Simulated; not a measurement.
**Run report: CH9NOSi, single-point calculation**

CH9NOSi, computed with RKS PBE0-D4/def2-TZVPP.

The geometry is a transition state. The reaction was set up to form Si1–O7 and C2–H6 and to break Si1–C2 and H6–O7 (atoms counted from 1 in the order of the input); sticks are drawn by distance alone. The geometry comes from this level: PBE0-D4/def2-TZVP.

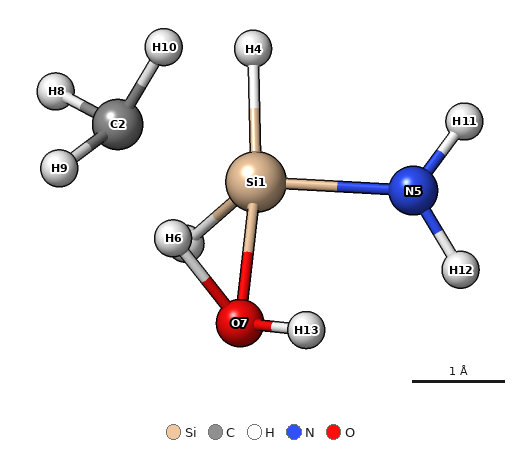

*The structure (ball-and-stick view, seen at a tilt; atoms are numbered from 1 in the order of the input).*

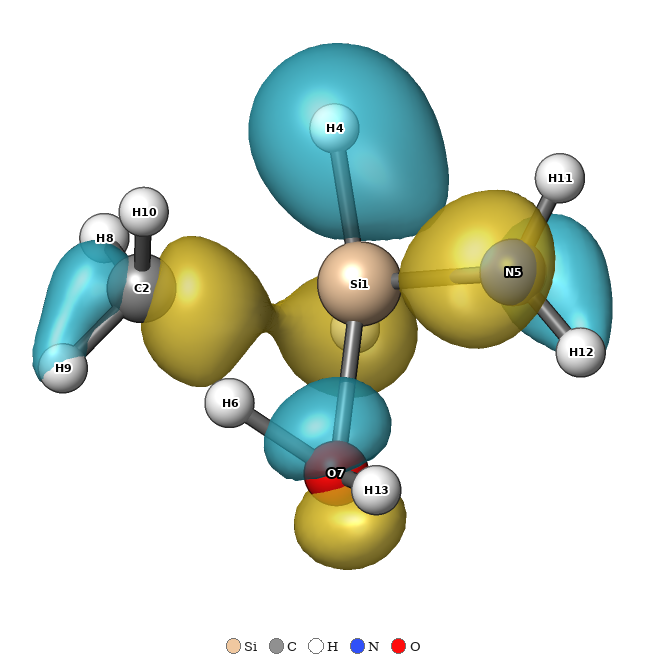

*One frontier orbital at ±0.15 Å⁻³ᐟ² (yellow and cyan are the two phases), seen at a tilt.*

The HOMO−1, at −7.56 eV. By Hirshfeld shares it lies mainly on N5 (20 %), Si1 (20 %), H4 (20 %), O7 (15 %) and C2 (10 %).

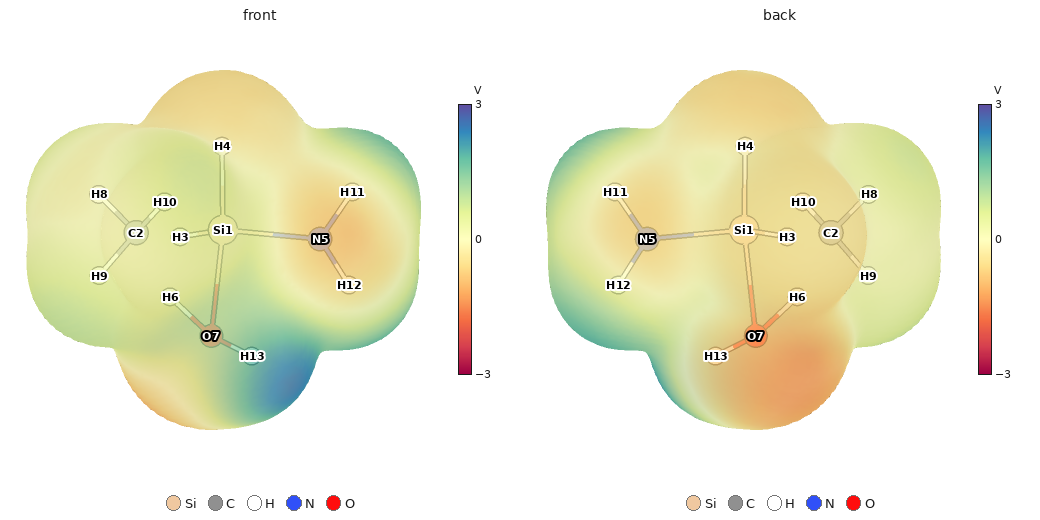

*The electrostatic potential painted on the density surface at 0.002 e/bohr³, seen at a tilt and from behind; the colour scale runs from red (negative) to blue (positive).*

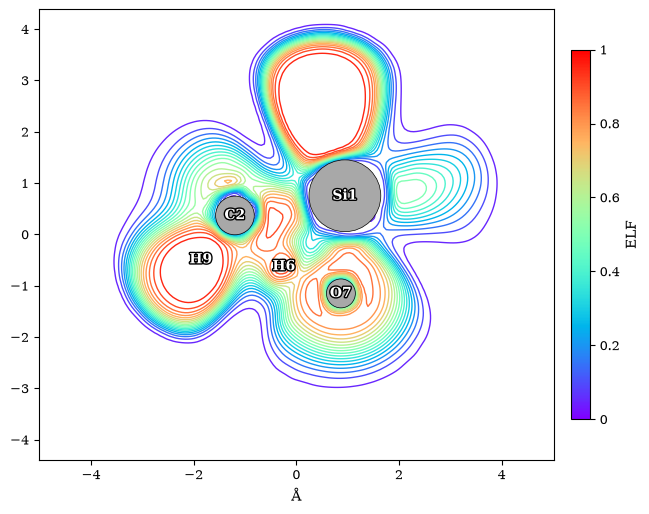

*ELF on the plane of atoms Si1, O7 and H6. Grey discs, where drawn, cover atomic cores.*

Atoms in the plane: Si, C, H and O. C2···Si1 (2.18 Å): the ELF peaks at about 0.90 between the atoms. Si–O (1.90 Å): the ELF peaks at about 0.90 between the atoms, which marks a polar covalent bond. C–H (1.10 Å): the ELF climbs to about 1 towards the hydrogen, as it does in any bond to H (a covalent bond by its length).

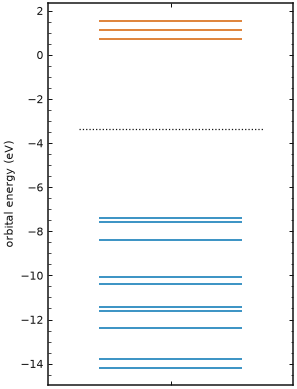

*Orbital energies near the frontier; the dotted line parts filled from empty levels, and levels within 0.02 eV of each other stand side by side.*

Highest filled −7.42 eV, lowest empty 0.72 eV, 8.14 eV apart.

The input that produced these results follows, with the program's output.

Input file
```yaml
crystal:
  periodic: [false, false, false]
  atoms:
    - {symbol: Si, position_ang: [-0.349732, 0.522353, 0.346400]}
    - {symbol: C, position_ang: [-0.033073, -1.631006, 0.360233]}
    - {symbol: H, position_ang: [-1.821624, 0.682091, 0.440040]}
    - {symbol: H, position_ang: [0.092575, 0.409543, 1.778412]}
    - {symbol: N, position_ang: [0.706646, 1.820902, -0.044817]}
    - {symbol: H, position_ang: [-0.265455, -0.899695, -0.786429]}
    - {symbol: O, position_ang: [-0.498930, 0.072592, -1.497701]}
    - {symbol: H, position_ang: [-0.756183, -1.790722, 1.161484]}
    - {symbol: H, position_ang: [-0.162536, -2.469765, -0.340929]}
    - {symbol: H, position_ang: [0.979510, -1.690346, 0.758022]}
    - {symbol: H, position_ang: [1.172819, 2.311218, 0.699818]}
    - {symbol: H, position_ang: [0.636329, 2.373276, -0.883208]}
    - {symbol: H, position_ang: [0.299653, 0.289659, -1.991323]}
basis:
  gaussian: {orbitals: def2-TZVPP}
hamiltonian: {xc: pbe0, dispersion: d4}
output: {orbitals: {seedname: orbitals}}
```

Launch command:
```bash
dft run in.yaml --threads 4 --pin off --events-out ev --progress --plain --max-ram 9574MiB
```

Log
```
Functional definition: PBE0
  name "PBE0"
  cite "Adamo & Barone, J. Chem. Phys. 110, 6158 (1999) doi:10.1063/1.478522"
  cite "Perdew, Burke & Ernzerhof, Phys. Rev. Lett. 77, 3865 (1996) doi:10.1103/PhysRevLett.77.3865"
  parent pbe
  parameter a = 0.25
  parameter kappa = 0.804
  parameter beta = 0.06672455060314922
  exchange = (1 - a)*pbe_x(kappa = kappa, mu = beta*pi^2/3) + a*exact_x
  correlation = pbe_c(beta = beta)
1308 factors; their error is unknown
mean field evaluation 1: about -12579.2951 eV, gradient 8.1e1 eV
mean field evaluation 2: about -12568.7546 eV, gradient 1.0e2 eV
mean field evaluation 4: about -12591.3408 eV, gradient 5.9e0 eV
mean field evaluation 8: about -12591.4360 eV, gradient 4.0e-1 eV
mean field evaluation 16: about -12591.4362 eV, gradient 3.1e-5 eV
mean field -12591.43620103 eV, -462.7267456060 hartree, gradient 3.1e-5 eV, S^2 0.000000; 0 other end points of the search recorded, 0 dependent functions left out
reference -12591.43623251 eV, -462.7267467627 hartree; 22, 22 occupied and 239, 239 virtual orbitals, 1308 factors
Total energy: -12591.62967017 eV, -462.7338554656 hartree
```

Results in brief

| quantity | value |
| --- | --- |
| outcome | converged |
| total energy | −12591.6297 eV |
| mean-field energy | −12591.4362 eV |
| dispersion energy | −0.1934 eV |
| SCF solution under orbital rotations | stable |
| HOMO | −7.42 eV |
| LUMO | 0.72 eV |
| hardware | 4 threads of Arm Neoverse V1, 23 GiB of memory available, shared host |
| wall time | 2.8 s (CPU time 10 s) |
| peak memory | 0.59 GiB |
